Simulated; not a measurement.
AlSi₂H₃O: single-point calculation

The run: single-point calculation of AlSi₂H₃O. Method and program: RKS PBE-D4/def2-TZVPP.

The geometry comes from this level: PBE0-D4/def2-TZVP.

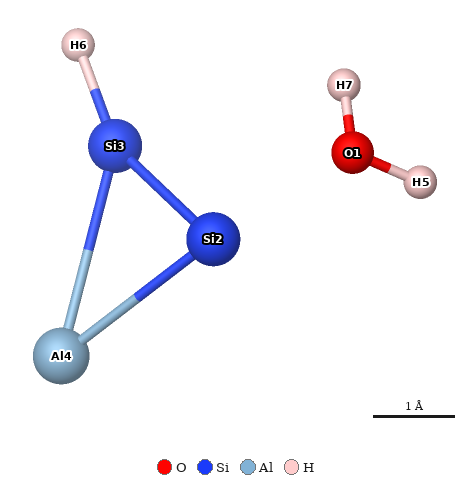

Figure 1. The structure (ball-and-stick view, seen at a tilt; atoms are numbered from 1 in the order of the input). Sticks mark near contacts.

Key numbers:

```csv
quantity,value
outcome,converged
total energy,−24433.3930 eV
mean-field energy,−24433.1795 eV
dispersion energy,−0.2135 eV
SCF solution under orbital rotations,stable
hardware,"2 threads of Intel Xeon, 11 GiB of memory available, shared host"
wall time,2.7 s (CPU time 5 s)
peak memory,0.25 GiB
```

Input file:
```yaml
crystal:
  periodic: [false, false, false]
  atoms:
    - {symbol: O, position_ang: [-2.547878, 0.852761, 0.126635]}
    - {symbol: Si, position_ang: [-0.419438, 0.365194, -0.356189]}
    - {symbol: Si, position_ang: [0.682710, -0.458816, 1.224739]}
    - {symbol: Al, position_ang: [1.996466, -0.248467, -1.140800]}
    - {symbol: H, position_ang: [-3.168127, 0.343920, -0.409705]}
    - {symbol: H, position_ang: [0.913529, -0.908648, 2.630625]}
    - {symbol: H, position_ang: [-2.575266, 0.479564, 1.017717]}
basis:
  gaussian: {orbitals: def2-TZVPP}
hamiltonian: {xc: pbe, dispersion: d4}
```

Run as:
```bash
dft run in.yaml --threads 2 --pin off --events-out ev --progress --plain --max-ram 4352MiB
```

The program's output:
```
Functional definition: PBE
  name "PBE"
  cite "Perdew, Burke & Ernzerhof, Phys. Rev. Lett. 77, 3865 (1996) doi:10.1103/PhysRevLett.77.3865"
  parent pbe
  parameter kappa = 0.804
  parameter beta = 0.06672455060314922
  exchange = pbe_x(kappa = kappa, mu = beta*pi^2/3)
  correlation = pbe_c(beta = beta)
1173 factors; their error is unknown
mean field evaluation 1: about -24425.8988 eV, gradient 6.0e1 eV
mean field evaluation 2: about -24391.4603 eV, gradient 1.3e2 eV
mean field evaluation 4: about -24431.5789 eV, gradient 2.0e1 eV
mean field evaluation 8: about -24433.2159 eV, gradient 5.3e-1 eV
mean field evaluation 16: about -24433.1795 eV, gradient 2.7e-4 eV
mean field -24433.17947543 eV, -897.9027843181 hartree, gradient 2.3e-5 eV, S^2 0.000000; 1 other end points of the search recorded, 0 dependent functions left out
reference -24433.17951426 eV, -897.9027857453 hartree; 26, 26 occupied and 173, 173 virtual orbitals, 1173 factors
Total energy: -24433.39300604 eV, -897.9106314233 hartree
```
